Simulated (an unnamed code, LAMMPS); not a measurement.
# How settings change the result for Li+ BF4- in ethylene carbonate and dimethyl sulfoxide and propylene carbonate at 380 K (188 atoms)

Aim: see how far forces, energy, pressure and gap of Li+ BF4- in ethylene carbonate and dimethyl sulfoxide and propylene carbonate at 380 K (188 atoms) move when the settings change, and what each change costs. A setting counts as converged where the r.m.s. difference of forces stays under 1 % of the r.m.s. force.

Method: Kohn-Sham DFT, PBE+D3(BJ), PAW (set soft_2), plane waves, in the unnamed code.

## 1. The structure

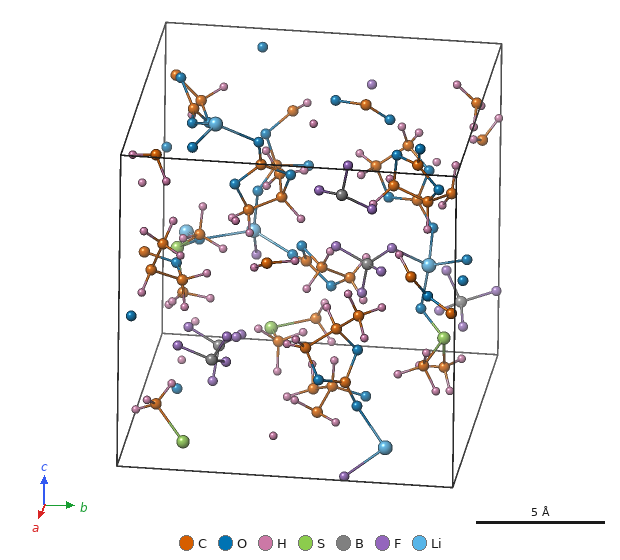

The cell as given, slightly off an axis (carbon orange, oxygen blue, hydrogen pink, sulfur green, boron grey, fluorine purple, lithium blue). Bonds to atoms that aren't drawn are left out. Some periodic images of atoms are drawn too.

The cell holds 188 atoms: 44 C, 34 O, 76 H, 4 S, 5 B, 20 F and 5 Li. Its edges and angles: a = 13.287 Å, b = 13.287 Å, c = 13.287 Å, α = 90.0°, β = 90.0°, γ = 90.0°. 4 ethylene carbonate, 4 dimethyl sulfoxide, 6 propylene carbonate, 5 Li+, 5 BF4- placed at random, at 1.24 g/cm³; overlaps pushed apart, then 10 ps at 550 K with stiff harmonic cages for PF6 and BF4 with UFF radii; Joung-Cheatham ions (J. Phys. Chem. B 112, 9020 (2008)); MMFF94 bonds, angles, torsions, charges and radii (Halgren, J. Comput. Chem. 17, 490 (1996)) in harmonic and 12-6 forms; charges of ions scaled by 0.8. Snapshot after 30 ps at 380 K and fixed volume.

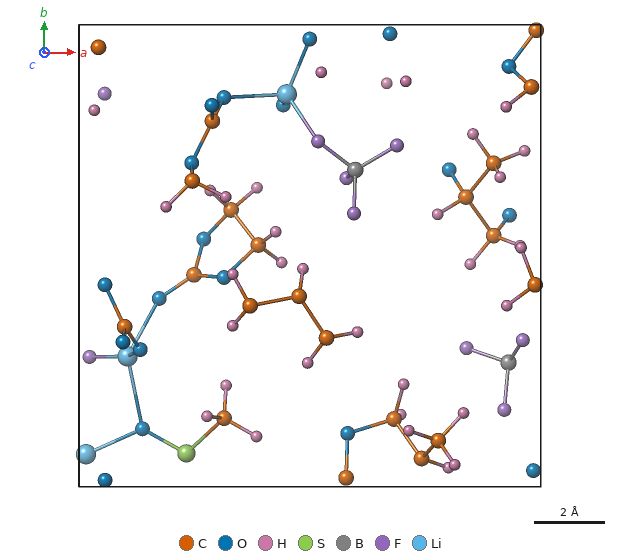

A slice 6 Å thick through the middle of the cell. Bonds to atoms that aren't drawn are left out.

What the set-up can't give: The network of contacts between molecules at the start is that of the classical potential that made the cell, and needn't be the one that DFT or experiment would give. The density was typed from a rule of thumb and may lie off the real one at this temperature. Only the Γ point is sampled in the main run, in a cell whose shortest periodic width is 13 Å.

## 2. The classical run that made the cell

A classical potential makes the cell.

This step: classical MD, stiff harmonic cages for PF6 and BF4 with UFF radii; Joung-Cheatham ions (J. Phys. Chem. B 112, 9020 (2008)); MMFF94 bonds, angles, torsions, charges and radii (Halgren, J. Comput. Chem. 17, 490 (1996)) in harmonic and 12-6 forms; charges of ions scaled by 0.8 (LAMMPS 22 Jul 2025 - Update 4).

in.lmp

```
# Li+ BF4- in ethylene carbonate and dimethyl sulfoxide and propylene carbonate
units real
atom_style full
boundary p p p
bond_style harmonic
angle_style harmonic
dihedral_style opls
improper_style harmonic
special_bonds lj 0 0 0.5 coul 0 0 0.75
read_data data.lmp
neigh_modify delay 0 every 1 check yes one 4000
comm_modify cutoff 12.0
timestep 0.5
thermo_style custom step time temp pe press density
thermo_modify norm yes
# push overlapping molecules apart
pair_style soft 2.6
pair_coeff * * 0.0
variable a equal ramp(1,60)
fix ad all adapt 1 pair soft a * * v_a
velocity all create 550 706453 mom yes dist gaussian
fix lim all nve/limit 0.03
fix lan all langevin 550 550 50 706454 zero yes
thermo 1000
run 3000 post no
unfix ad
pair_style lj/cut/coul/long 9.0
pair_modify mix arithmetic tail yes
pair_coeff 1 1 0.0678 3.3680   # C
pair_coeff 2 2 0.0763 3.0430   # O
pair_coeff 3 3 0.0678 3.4070   # C
pair_coeff 4 4 0.0763 2.9870   # O
pair_coeff 5 5 0.0216 2.5400   # H
pair_coeff 6 6 0.2681 3.6400   # S
# [... 21 lines left out ...]
compute msd all msd com yes
thermo 7500
fix md all nvt temp 380 380 100
run 30000 post no
print "== T380: mean square displacement over the hold $(c_msd[4]:%.2f) A^2"
unfix md
uncompute msd
write_dump all custom T380.dump id type xs ys zs modify sort id
```

Command:

```sh
lmp -in in.lmp -log none -nocite
```

Numbers of over 12 decimals in the logs are rounded to 6 here.

The log of the run:

```text
LAMMPS (22 Jul 2025 - Update 4)
Reading data file ...
  orthogonal box = (0 0 0) to (13.28698 13.28698 13.28698)
  188 atoms
  orthogonal box = (0 0 0) to (13.28698 13.28698 13.28698)
  204 bonds
  266 angles
  292 dihedrals
  10 impropers
WARNING: Bond/angle/dihedral extent > half of periodic box length
   Step          Time           Temp          PotEng         Press         Density
         0   0              550            0.38424733     5321.6746      1.2359999
      1000   500            460.20929      1.6753251      12635.032      1.2359999
      2000   1000           521.63919      1.6170029      24400.834      1.2359999
      3000   1500           475.48938      1.7768104      15985.342      1.2359999
WARNING: Bond/angle/dihedral extent > half of periodic box length
PPPM initialization ...
  G vector (1/distance) = 0.29753378
  grid = 8 8 8
[... 31 lines left out ...]
WARNING: Bond/angle/dihedral extent > half of periodic box length
   Step          Time           Temp          PotEng         Press         Density
[... 4 lines left out ...]
WARNING: Bond/angle/dihedral extent > half of periodic box length
WARNING: Bond/angle/dihedral extent > half of periodic box length
   Step          Time           Temp          PotEng         Press         Density
[... 2 lines left out ...]
     30000   29000          375.16209     -4.3423764      1271.0255      1.2359999
     37500   36500          379.32491     -4.3405958      1747.058       1.2359999
     45000   44000          414.48341     -4.2078249      1993.329       1.2359999
     47000   46000          387.07414     -4.3107955      6942.7189      1.2359999
WARNING: Bond/angle/dihedral extent > half of periodic box length
== T380: mean square displacement over the hold 12.01 A^2
```

The input also reads data.lmp (atoms, bonds and types; not printed here).

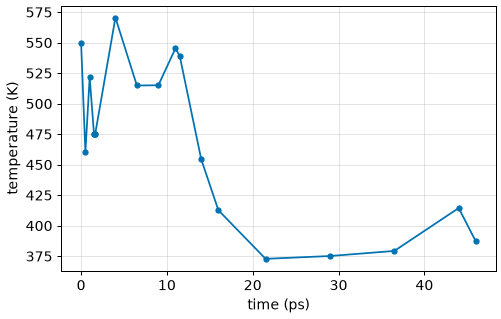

Temperature against time.

## 3. Plane-wave single point

This run is the reference for what follows, at a cutoff of 420 eV.

input.yaml

```yaml
crystal:
  lattice:
    - [13.28698, 0.0, 0.0]
    - [0.0, 13.28698, 0.0]
    - [0.0, 0.0, 13.28698]
  atoms:
    - { symbol: C, position: [0.89774, 0.70046, 0.48799] }
    - { symbol: C, position: [0.83808, 0.62729, 0.4155] }
    - { symbol: C, position: [0.89812, 0.54383, 0.37445] }
    - { symbol: O, position: [0.93221, 0.58797, 0.28881] }
    - { symbol: C, position: [0.86031, 0.65825, 0.25549] }
    - { symbol: O, position: [0.8433, 0.69188, 0.17414] }
    - { symbol: O, position: [0.80154, 0.68636, 0.33607] }
    - { symbol: H, position: [0.85321, 0.76391, 0.50022] }
    - { symbol: H, position: [0.91199, 0.67048, 0.56241] }
    - { symbol: H, position: [0.96483, 0.72732, 0.44697] }
    - { symbol: H, position: [0.77653, 0.58987, 0.45632] }
    - { symbol: H, position: [0.95528, 0.5219, 0.42377] }
    - { symbol: H, position: [0.84743, 0.48204, 0.36123] }
    - { symbol: C, position: [0.57466, 0.93109, 0.75921] }
    - { symbol: C, position: [0.67452, 0.87339, 0.7714] }
    - { symbol: C, position: [0.66247, 0.76983, 0.81108] }
    - { symbol: O, position: [0.67205, 0.77973, 0.914] }
    - { symbol: C, position: [0.75139, 0.85242, 0.92087] }
    - { symbol: O, position: [0.80186, 0.86552, 0.99482] }
    - { symbol: O, position: [0.74265, 0.91469, 0.84185] }
    - { symbol: H, position: [0.53614, 0.9376, 0.83372] }
    - { symbol: H, position: [0.58241, 0.01082, 0.7343] }
    - { symbol: H, position: [0.52469, 0.89737, 0.69774] }
    - { symbol: H, position: [0.70783, 0.87779, 0.69687] }
    - { symbol: H, position: [0.58329, 0.74802, 0.79751] }
    - { symbol: H, position: [0.71427, 0.71593, 0.77043] }
    - { symbol: C, position: [0.77792, 0.10005, 0.62699] }
    - { symbol: C, position: [0.74172, 0.06125, 0.52559] }
    - { symbol: C, position: [0.68215, 0.14675, 0.47319] }
    - { symbol: O, position: [0.58176, 0.1156, 0.484] }
    - { symbol: C, position: [0.57846, 0.01943, 0.51048] }
    - { symbol: O, position: [0.49975, 0.96944, 0.51683] }
    [... 150 atom lines left out ...]
    - { symbol: F, position: [0.58659, 0.22832, 0.11316] }
    - { symbol: Li, position: [0.0153, 0.07055, 0.3379] }
    - { symbol: Li, position: [0.45001, 0.84981, 0.46916] }
    - { symbol: Li, position: [0.64994, 0.23589, 0.96683] }
    - { symbol: Li, position: [0.10535, 0.28243, 0.39553] }
    - { symbol: Li, position: [0.88732, 0.78335, 0.06512] }
kpoints:
  mp_grid: { grid: [1, 1, 1] }
hamiltonian:
  xc: pbe
  dispersion: d3bj
scf:
  occupations: { method: fixed }
output:
  forces: true
  stress: true
  populations: intrinsic
  dos:
    method: { smearing: { sigma: 0.1 } }
    de: 0.1
    projected: { site_lists: { B: [B], C: [C], F: [F], H: [H], Li: [Li] } }
  eigenvalues: true
  write_density: true
  write_potential: true
  volumetric_format: npy
```

Command:

```sh
dft run input.yaml --threads 8 --pin off --max-ram 15872MiB --backend cpu --events-out ev --progress --plain --runs-dir out
```

The log of the run:

```text
Engine: dft, x86_64-unknown-linux-gnu
Pseudopotentials: kind: paw
Pseudopotential: C, paw, valence charge 4, recommended cutoff 420 eV (normal), C.paw
Pseudopotential: O, paw, valence charge 6, recommended cutoff 420 eV (normal), O.paw
Pseudopotential: H, paw, valence charge 1, recommended cutoff 420 eV (normal), H.paw
Pseudopotential: S, paw, valence charge 6, recommended cutoff 420 eV (normal), S.paw
Pseudopotential: B, paw, valence charge 3, recommended cutoff 420 eV (normal), B.paw
Pseudopotential: F, paw, valence charge 7, recommended cutoff 420 eV (normal), F.paw
Pseudopotential: Li, paw, valence charge 3, recommended cutoff 420 eV (normal), Li.paw
[... 5 lines on functional and potentials left out ...]
Crystal: 188 atoms, lattice volume = 2345.734 Å³
Basis set: ecut = 420 eV, 45817 PW (Γ), exchange–correlation on 180×180×180 points (8 copies of the dense FFT grid, shifted against one another)
Bands: 513, of which v1, the nominal top of the filled ones, is band 325 counted from 1 (324 counted from 0)
Symmetry: 1 space group operations
Space group: P1 (ITA 1), of the structure as read, at distance tolerance 1.3e-4 Å
k-points: 1
[... 15 lines on functional and potentials left out ...]
Initial density: superposition of atomic densities (neutral atoms: chi_scale 0, normalization atom), corrected by the library's trained network
Initial wavefunctions: pseudopotential atomic-orbital guess
Functional: x = pbe(κ = 0.804, μ = 0.219515), c = pbe(β = 0.066725)
SCF iter   1: F=—  HF=-53142.475447 eV  |F-HF|=—  |Δ(HF+E_count)|=         —  Δρ=5.80e-3  dr2=1.03e0  ethr=1.77e-3  ⟨swp⟩=5.0  Hψ=1857  notcnv=0  defer=183
preconditioner: auto → Resta (q_TF=auto, 2.203 Å⁻¹)  ε∞=2.4  [insulator: Δε(μ)=3.896 eV  Ē_g=15.962 eV  n_scr=436 (ndim 8)  ℏωp=18.8 eV  f_vac=0.321  ε∞_Penn≈2.4]
SCF iter   2: F=—  HF=-53142.237179 eV  |F-HF|=—  |Δ(HF+E_count)|=   2.38e-1  Δρ=3.17e-3  dr2=2.32e-1  ethr=1.58e-4  ⟨swp⟩=2.0  Hψ=872  notcnv=0  defer=186
SCF iter   3: F=—  HF=-53142.201340 eV  |F-HF|=—  |Δ(HF+E_count)|=   3.58e-2  Δρ=1.43e-3  dr2=7.62e-2  ethr=3.58e-5  ⟨swp⟩=2.0  Hψ=621  notcnv=0  defer=186
SCF iter   4: F=—  HF=-53142.184703 eV  |F-HF|=—  |Δ(HF+E_count)|=   1.66e-2  Δρ=5.22e-4  dr2=8.81e-3  ethr=1.17e-5  ⟨swp⟩=2.0  Hψ=611  notcnv=0  defer=186
SCF iter   5: F=—  HF=-53142.182741 eV  |F-HF|=—  |Δ(HF+E_count)|=   1.96e-3  Δρ=2.91e-4  dr2=2.07e-3  ethr=1.36e-6  ⟨swp⟩=2.0  Hψ=858  notcnv=0  defer=186
SCF iter   6: F=—  HF=-53142.182296 eV  |F-HF|=—  |Δ(HF+E_count)|=   4.46e-4  Δρ=1.22e-4  dr2=3.37e-4  ethr=3.19e-7  ⟨swp⟩=3.0  Hψ=652  notcnv=0  defer=183
SCF iter   7: F=—  HF=-53142.182229 eV  |F-HF|=—  |Δ(HF+E_count)|=   6.65e-5  Δρ=4.13e-5  dr2=3.71e-5  ethr=5.19e-8  ⟨swp⟩=3.0  Hψ=618  notcnv=0  defer=182
SCF iter   8: F=—  HF=-53142.182876 eV  |F-HF|=—  |Δ(HF+E_count)|=   6.47e-4  Δρ=1.78e-5  dr2=7.10e-6  ethr=5.70e-9  ⟨swp⟩=2.0  Hψ=656  notcnv=0  defer=180
SCF iter   9: F=—  HF=-53142.182875 eV  |F-HF|=—  |Δ(HF+E_count)|=   8.35e-7  Δρ=6.17e-6  dr2=8.66e-7  ethr=1.09e-9  ⟨swp⟩=2.0  Hψ=653  notcnv=0  defer=180
SCF iter  10: F=—  HF=-53142.182875 eV  |F-HF|=—  |Δ(HF+E_count)|=   1.46e-9  Δρ=2.95e-6  dr2=1.95e-7  ethr=1.33e-10  ⟨swp⟩=2.0  Hψ=650  notcnv=0  defer=180
SCF iter  11: F=-53142.182875 eV  HF=-53142.182875 eV  |F-HF|=2.00e-8  |Δ(HF+E_count)|=   2.72e-8  Δρ=1.20e-6  dr2=3.42e-8  ethr=1.54e-11  ⟨swp⟩=23.0  Hψ=5036  notcnv=0
SCF 1 converged in 11 iterations: F = -53142.182875 eV  dr2 = 3.42e-8
  greatest PAW one-centre occupation: 1.000 electrons in one spin orbital (limit 2), on the Li atom at site 183 (counted from 0), in its partial waves of l = 0
WARN: The input density's exchange-correlation potential varies sharply where the density is thin. Do not read a vacuum level from v_tot or v_xc, or from such a field of the output density. On a cell that repeats whose density bears no net charge and no dipole along the vacuum's axis use v_es (v_loc + v_h of the components); [...]
SCF converged after 11 iterations
Free energy (F): -53142.182875 eV
Harris-Foulkes:  -53142.182875 eV  (|F-HF|=2.00e-8)
Internal energy: -53142.182875 eV  (E = F + TS)
E sigma→0 (E₀):  -53142.182875 eV
Fermi energy:    -0.028439 eV
--- Per-component energies (eV) ---
  E_band       = -6274.742727
  E_kinetic    = 15994.978191
  E_local      = -63301.589443  (includes V_loc(G=0)·N_el)
  E_nonlocal   = 4439.467222
  E_hartree    = 24465.526907
  E_xc         = -7488.467930
  E_vxc        = -9330.982378  (∫ρ·V_xc dr)
  E_paw        = -16716.393869  (= ΣΔE_a)
  E_vpaw       = -3007.687288  (= ΣTr[D̂ρ^β])
  E_aug_tail   = 0.021316  (compensation charges beyond the density's cutoff)
  E_ewald      = -10526.656002
  E_disp       = -9.069267  (pairwise vdW)
  E_smearing   = -0.000000  (= −TS)
  E_closure    = 0.000000  (closes the sum)
  Σ components = -53142.182875   (vs F -53142.182875, Δ=0.00e0)
--- Forces (eV/Å), atoms counted from 1 ---
  atom   1  C      0.19992954    -1.40035060    -1.67555039
  atom   2  C     -0.52966429     0.94703333     4.96817214
  atom   3  C     -1.76069976     0.24431801     0.55662196
  atom   4  O      0.70719540     1.47119964    -4.57149433
  atom   5  C     -0.45145602    -0.33563601     2.24245630
  atom   6  O      0.68180926     0.10312223    -1.34813259
  atom   7  O      0.67777758    -0.96881259    -1.47199761
  atom   8  H     -1.21375118     1.45715476     0.15957731
  atom   9  H      0.39014372    -0.55860878     0.18988100
  atom  10  H      0.17847879    -0.26878212     0.35308566
  atom  11  H     -0.35829698     0.75603614     0.06045545
  atom  12  H      1.60021192    -0.54533963     0.88968723
  atom  13  H     -0.12189405    -0.93327134    -0.58564791
  atom  14  C     -0.74947570     0.75063998     0.25442154
[...]
atom 187  Li     0.11837038     0.10302599     0.15827227
  atom 188  Li     0.54820150    -0.74163123     0.37379024
  max |Σ_I F_I| component: 1.43e-4 eV/Å
--- Stress (GPa, compression-positive) ---
        2.870982      -0.665096       0.345888
       -0.665098       2.185000      -0.235948
        0.345891      -0.235950       2.674090
  P = ⅓ Tr σ = 2.5767 GPa (25.767 kbar)
--- Band table (eV) ---
  k-point 0: bands = ["-44.3567", "-44.2142", "-44.0561", "-43.9090", [... 497 levels ...], "10.5788", "10.6448", "10.6533", "10.6838", "10.7026", "10.7178", "10.7655", "10.7902", "10.8257", "10.8703", "10.8929", "10.9085"]
--- intrinsic populations: 188 sites ---
  site symbol       q [e]
     0      C      4.5747
     1      C      3.9498
     2      C      4.1523
[...]
187     Li      2.2036
  spilling = -0.000000 (of n_electrons = 650.000000)
```

It took 14 s on 8 threads of Intel Xeon Platinum 8559C (Emerald Rapids), shared host; peak memory 3.6 GiB.

The column dr2 measures how far the density is from self-consistency, as an energy; F and HF (Harris–Foulkes) agree once it is small.

The program notes that the exchange-correlation potential is rough where the density is thin.

The run gave:

```yaml
free_energy: -53142.1829 eV
free_energy_per_atom: -282.6712 eV/atom
scf_cycles: 11
pressure: 2.577 GPa
r_m_s_force_component: 1.083 eV/Å
longest_force: 5.973 eV/Å
fermi_energy: -0.02844 eV
spacing_of_highest_filled_and_lowest_empty_level: 3.192 eV
```

The r.m.s. force component of 1.1 eV/Å and the pressure of 2.6 GPa set the scale for the differences below.

## 4. Support functions medium

With localised support functions most steps grow linearly with size, though the diagonalisation grows faster unless the density matrix is cut; this run measures error and cost at this size. Besides, the program derives a nominal cutoff of 631 eV for this run, against the reference's 420.

This step: Kohn-Sham DFT, PBE+D3(BJ), PAW (set soft_2), localised support functions (medium) (unnamed code).

input.yaml, the sections that differ from step 3:

```yaml
scf:
  occupations: { method: fixed }
  eigensolver: { kind: { support_functions: { accuracy: medium } } }
  max_iter: 150
output:
  forces: true
  stress: true
  populations: true
  dos:
    method: { smearing: { sigma: 0.1 } }
    de: 0.1
    projected: { site_lists: { B: [B], C: [C], F: [F], H: [H], Li: [Li] } }
  eigenvalues: true
# crystal, kpoints, hamiltonian: as in step 3
```

The log of the run:

```text
Warning: scf.eigensolver.kind.support_functions: disabling space-group detection — the functions' gradient is summed over unrotated k-points, so no spatial operation reduces the k-mesh or symmetrises the density; time reversal is kept, so that k and −k are solved as one point where they differ and the mesh holds both, and exact exchange and, on two spinor components, a DFT+U term hold to it where the run has them: [...]
Warning: basis.ecutwfc = 631 eV, auto-derived: no grid that the accuracy of the support functions lays serves the files at the lower one that their records recommend; a deck with other species or settings can derive another value
settings of this run that can trade accuracy for cost: scf.eigensolver.kind.support_functions [...]
[...]
Crystal: 188 atoms, lattice volume = 2345.734 Å³
Basis set: ecut = 631 eV, 84439 PW (Γ), exchange–correlation on 240×240×240 points (8 copies of the dense FFT grid, shifted against one another)
Bands: 390, of which v1, the nominal top of the filled ones, is band 325 counted from 1 (324 counted from 0)
Symmetry: 1 space group operations
k-points: 1
[...]
SCF iter   1: F=—  HF=-53247.289826 eV  |F-HF|=—  |Δ(HF+E_count)|=         —  Δρ=1.67e-1  dr2=1.37e3  ethr=1.00e-1
[...]
SCF iter  16: F=—  HF=-53143.042105 eV  |F-HF|=—  |Δ(HF+E_count)|=   1.60e-3  Δρ=1.34e-5  dr2=1.13e-5  ethr=4.99e-9  κ⁻¹=2.1e-4(r=7)
SCF iter  17: F=-53143.044858 eV  HF=-53143.044860 eV  |F-HF|=1.89e-6  |Δ(HF+E_count)|=   2.76e-3  Δρ=8.45e-6  dr2=3.10e-6  ethr=1.75e-9
SCF 1 converged in 17 iterations: F = -53143.069976 eV  dr2 = 3.10e-6
[...]
output.dos: on the support functions the solved levels are converged up to 5.844 eV from the Fermi level, so that the curves end at 5.272 eV, below the run's highest bands: a larger scf.n_extra_bands or scf.max_iter (beside forces or a stress its default or more) can extend them
SCF converged after 17 iterations
Stability not checked: this state was not tested for a lower state beside it, because the mixer in use, unlike msr1, does not test its closes by its own steps (another_mixer; see scf.mixing.algorithm and scf.lower_state_search)
Free energy (F): -53143.069976 eV
[...]
Internal energy: -53143.069976 eV  (E = F + TS)
E sigma→0 (E₀):  -53143.069976 eV
Fermi energy:    -0.028920 eV
[...]
Σ components = -53143.069976   (vs F -53143.069976, Δ=0.00e0)
--- Forces (eV/Å), atoms counted from 1 ---
  atom   1  C      0.20468892    -1.39271111    -1.66853557
  atom   2  C     -0.53891571     0.94313710     4.97039200
  atom   3  C     -1.75647042     0.23447142     0.55897456
  atom   4  O      0.70464378     1.47015820    -4.56691065
[...]
atom 188  Li     0.54827893    -0.74298005     0.37373071
  max |Σ_I F_I| component: 2.09e-3 eV/Å
--- Stress (GPa, compression-positive) ---
        2.848437      -0.666679       0.346165
       -0.666682       2.167336      -0.233546
        0.346168      -0.233548       2.648460
  P = ⅓ Tr σ = 2.5547 GPa (25.547 kbar)
--- Band table (eV) ---
[...]
--- Löwdin populations: 188 sites ---
  site symbol       q [e]
     0      C      4.5027
     1      C      3.8942
     2      C      4.0721
[...]
187     Li      2.2023
  spilling = 0.012585 (of n_electrons = 650.000000)
[...]
```

Wall time 2 min (8 threads); peak memory 7.3 GiB; 15 min of CPU time.

The program notes that the band table was not solved further than the SCF left it and it switched symmetry off.

Keys that differ from the reference: support_functions.accuracy = "medium" and scf.max_iter = 150.

Forces differ from the reference by 5.5 meV/Å r.m.s., 0.51 % of their size, within a tolerance of 1 %; the energy by -4.7 meV/atom and the pressure by -0.022 GPa. It took 2 min and 17 cycles; the reference's time can't be set against it, since the two runs asked for unlike analyses.

[end of part 1 of 4]

[Logs are printed without paths, hosts, clocks, repeated set-up lines and the standing remarks that a program may print on its own settings, such as how far it seeks lower states.]

[Hosts, paths, dates, database ids (printed as entryN), source tags and the programs' standing remarks are cut or masked in the printed files.]

[The MMFF94 radii named for the starting cell were scaled by 0.96; in molecules described by MMFF94, hydrogen bound to N, O or S took a small fixed 12-6 site in their place.]
